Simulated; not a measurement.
# Formation energy of O_i in B₂O₃

An O interstitial, placed in a void with 4 neighbours (O_i) in B₂O₃ (Cmc2₁), in a supercell of 80 atoms. The energies are r²SCAN results of an electronic-structure code, at geometries from PBEsol. Zero on the horizontal axis is the valence edge.

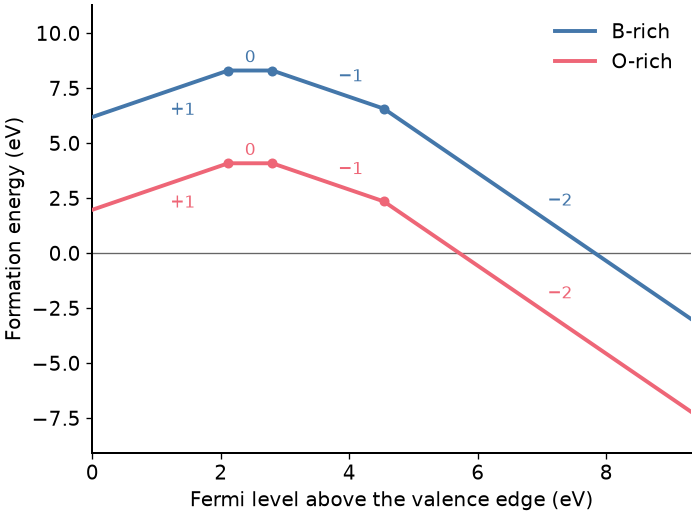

As the Fermi level rises through the gap, the lowest state goes +1 → 0 → −1 → −2. The transition levels are ε(+1/0) = 2.11 eV, ε(0/−1) = 2.80 eV and ε(−1/−2) = 4.54 eV, counted from the valence edge. Going from B-rich to O-rich conditions lowers all formation energies by 4.22 eV and leaves the transition levels where they are. Under B-rich and O-rich conditions the energy falls below zero for some positions of the Fermi level, where the crystal would take up the defect by itself. Each limit is set by that element alone; where another compound of these elements is stable, the true range is narrower. Charge states from +1 to −2 were run. Only this site was run; in some charge states another one may be lower. Charged states carry corrections for the periodic images and the potential's zero, of up to 1.51 eV. The gap is 9.32 eV in r²SCAN, as a rule still less than the measured one.

Values given without a source come from calculations.

Measured cost of this study's runs, whether or not they are used above, all on 4 threads of Arm Neoverse V2, shared host:

| run | level | formula | atoms | charge | k-mesh | cutoff | wall time |
| --- | --- | --- | --- | --- | --- | --- | --- |
| SCF | r2SCAN | B32O49 | 81 | -2 | 1×1×1 | 500 eV | 11 s |
| SCF and fields at the nuclei | r2SCAN, spin-polarised | B32O49 | 81 | -2 | 1×1×1 | 500 eV | 39 s |
| SCF and fields at the nuclei | r2SCAN, spin-polarised | B32O49 | 81 | -1 | 1×1×1 | 500 eV | 38 s |
| SCF | r2SCAN | B32O49 | 81 | 0 | 1×1×1 | 500 eV | 12 s |
| SCF and fields at the nuclei | r2SCAN, spin-polarised | B32O49 | 81 | 0 | 1×1×1 | 500 eV | 39 s |
| SCF and fields at the nuclei | r2SCAN, spin-polarised | B32O49 | 81 | +1 | 1×1×1 | 500 eV | 39 s |
| SCF and bands | r2SCAN | B2O3 | 10 | 0 | 2×2×2 | 500 eV | 16 s |
| place-levels (post-processing) | r2SCAN | B32O49 | 81 | 0 | – | – | 0.33 s |

Each time is that of one step. Some steps read the files of earlier runs, which need not all be listed here.
